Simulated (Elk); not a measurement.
## Does SrFeO3 carry moments in Elk?

Aim: find out whether SrFeO3 carries moments when they start parallel, and what they gain.

Method: PBE with U = 4.50 eV on Fe d; all-electron APW+lo, Dirac cores, scalar-relativistic bands, in Elk 11.2.3 (patched build).

**Measured values to reproduce.**

“Neutron diffraction study of spin and charge ordering in SrFeO(3-delta)” (2012, arxiv:1207.0921) reports for SrFeO3, cubic perovskite, by single-crystal neutron diffraction (floating-zone crystal annealed at 5 kbar oxygen, 2 K): moment (ordered Fe4+ moment in helical phase I) 2.96 ± 0.012 μB.

This is a report of a sequence of runs, with most program output left out.

### 1. The structure

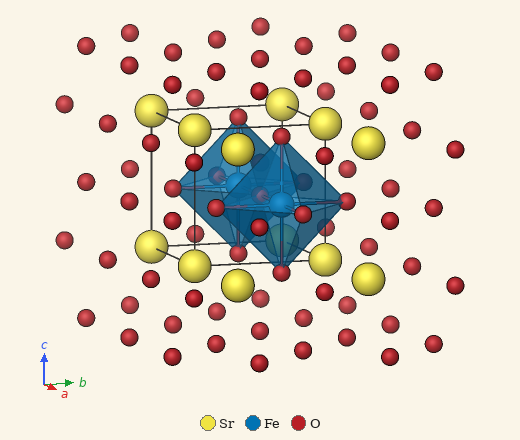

Start, viewed slightly off an axis; strontium yellow, iron blue, oxygen red. 2×1×1 cells are drawn. Some periodic images of atoms are drawn too.

Structure file:

```cif
data_structure
_symmetry_space_group_name_H-M 'Pm-3m'
_symmetry_Int_Tables_number 221
_cell_length_a 3.8288
_cell_length_b 3.8288
_cell_length_c 3.8288
_cell_angle_alpha 90.000
_cell_angle_beta 90.000
_cell_angle_gamma 90.000
_cell_volume 56.13
loop_
_atom_site_label
_atom_site_type_symbol
_atom_site_symmetry_multiplicity
_atom_site_Wyckoff_symbol
_atom_site_fract_x
_atom_site_fract_y
_atom_site_fract_z
_atom_site_occupancy
Sr1 Sr 1 a 0.00000 0.00000 0.00000 1
Fe1 Fe 1 b 0.50000 0.50000 0.50000 1
O1 O 3 c 0.00000 0.50000 0.50000 1
```

The cell comes from a database of computed structures and need not be the stable phase.

### 2. Order 1, typed as ferro +

The parallel start comes first: it fits the smallest cell, keeps the most symmetry and shows whether parallel moments form. A Hubbard U of customary size acts on the open shell; it was not fitted to this crystal.

Moments are seeded by fields in the spheres (the last three columns under atoms), set against the wanted direction and reduced each loop.

Contents of elk.in:

```
tasks
  0
  33
  73

xctype
  20

rgkmax
  7.0

nempty
  12

swidth
  0.001837

reducebf
  0.6

epsengy
  1e-05

maxscl
  100

lmaxi
  3

lmaxo
  10

lmaxapw
  10

spinpol
  .true.

sppath
  './'

avec
  7.23540945153 0.00000000000 0.00000000000
  0.00000000000 7.23540945153 0.00000000000
  0.00000000000 0.00000000000 7.23540945153

atoms
  3
  'Sr.in'
  1
  0.0000000000 0.0000000000 0.0000000000   0.000000 0.000000 0.000000
  'Fe.in'
  1
  0.5000000000 0.5000000000 0.5000000000   0.000000 0.000000 -0.400000
  'O.in'
  3
  0.0000000000 0.5000000000 0.5000000000   0.000000 0.000000 0.000000
  0.5000000000 0.0000000000 0.5000000000   0.000000 0.000000 0.000000
  0.5000000000 0.5000000000 0.0000000000   0.000000 0.000000 0.000000

ngridk
  6 6 6

dft+u
  1 1
  2 2 0.165372 0.000000

plot3d
  0 0 0
  1 0 0
  0 1 0
  0 0 1
  20 20 20
```

The run is started by

```bash
$ OMP_NUM_THREADS=2 elk
```

The job ended after 25 min (2 threads of Intel Xeon Platinum 8375C at 2.90GHz (Ice Lake), shared host; peak memory 0.41 GiB).

Spin moment in the muffin-tin sphere by atom:

```tsv
atom	spin moment in the muffin-tin sphere (μB)
Sr1	0.01
Fe2	3.71
O3	0.07
O4	0.07
O5	0.07
```

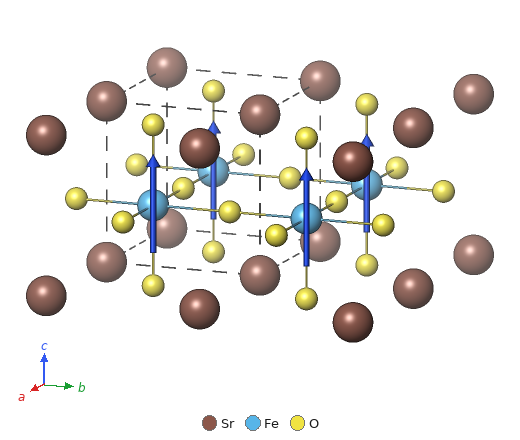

Spin moment in the muffin-tin sphere as arrows, the longest 3.71 μB. Up and down stand for the sign. Arrows give size and sign along the axis of quantisation, drawn up and down the page. 2×2×1 cells are drawn. Some periodic images of atoms are drawn too.

This step gave:

| Property | Result |
| --- | --- |
| density of states at the Fermi level | 0.4954 states/eV/cell |
| moment between the spheres | 0.1452 μB |
| magnetization | 4.079 μB |
| final state | ferromagnetic |

After 26 cycles the largest moment stands at 3.71 μB.

### 3. Order 2, typed as no spin polarisation

This run holds no moments, which gives a state to set the others against.

Edit elk.in of step 2 so:

```diff
@@ -2,4 +2,2 @@
   0
-  33
-  73
 
@@ -16,5 +14,2 @@
   0.001837
-
-reducebf
-  0.6
 
@@ -35,5 +30,2 @@
 
-spinpol
-  .true.
-
 sppath
@@ -53,3 +45,3 @@
   1
-  0.5000000000 0.5000000000 0.5000000000   0.000000 0.000000 -0.400000
+  0.5000000000 0.5000000000 0.5000000000   0.000000 0.000000 0.000000
   'O.in'
@@ -66,8 +58 @@
   2 2 0.165372 0.000000
-
-plot3d
-  0 0 0
-  1 0 0
-  0 1 0
-  0 0 1
-  20 20 20
```

The run is started by

```bash
$ OMP_NUM_THREADS=2 elk
```

The job ended after 3.8 min (2 threads; peak memory 0.4 GiB).

Numbers from this step:

| Item | Value |
| --- | --- |
| density of states at the Fermi level | 9.984 states/eV/cell |
| final state | non-magnetic (no spin polarisation) |

It lies 2653 meV a seeded atom over the first start.

### 4. The states side by side

These are free energies at a smearing of 0.05 eV, so its entropy term is in the differences. They are divided by the number of seeded atoms, so that cells of unlike size compare.

Orders:

```tsv
start	final state	typed order kept	energy over the lowest (meV a seeded atom)	largest sphere moment (μB)	net moment (μB a primitive cell)	DOS at the Fermi level (states/eV a primitive cell)	mesh matched	CPU time (s)
ferro +	ferromagnetic	yes	0	3.709	4.079	0.4954	yes	2763
no spin polarisation	non-magnetic	-	2653	0	0	9.984	yes	445.2
```

### 5. Results

* lower run: with moments
* largest site moment: 3.71 μB
* run without spin seeds, over the lowest: 2653 meV a seeded atom

What this shows: The crystal holds moments, up to 3.71 μB, and gains 2653 meV a seeded atom by them. Under a U a spinless open shell is left with part-filled orbitals, which the U penalises, so its energy is no clean measure of what the moments gain. No antiferromagnetic order was tried, so the session says nothing on how the moments order. Computed site moments are spin alone, inside the muffin-tin sphere; measured ones also hold the orbital part and what lies outside the sphere, and fluctuations can lower them. Under a U a part-filled d shell can order its orbitals; no such lower state was searched for, and the cell's symmetry can forbid it.

Comparison with the measured values:

| quantity | measured | PBE with U = 4.50 eV on Fe d |
| --- | --- | --- |
| moment (Fe) (μB) | 2.96 | 3.71 (+25.3 %) |

Measured values from arxiv:1207.0921 (2012).

**Verdict.** The moment is off by +25.3 %. No cell relaxation is part of this session.

[Logs and program files are shortened in this print: banners, set-up blocks, solver, clock and traceback lines can be left out without a mark of their own.]

[Logs are printed without paths, hosts, clocks, repeated set-up lines and the standing remarks that a program may print on its own settings, such as how far it seeks lower states.]

[Hosts, paths, dates, database ids (printed as entryN), source tags and the programs' standing remarks are cut or masked in the printed files.]

[Where a cell is said to come from a database of computed structures, the database is the Materials Project.]
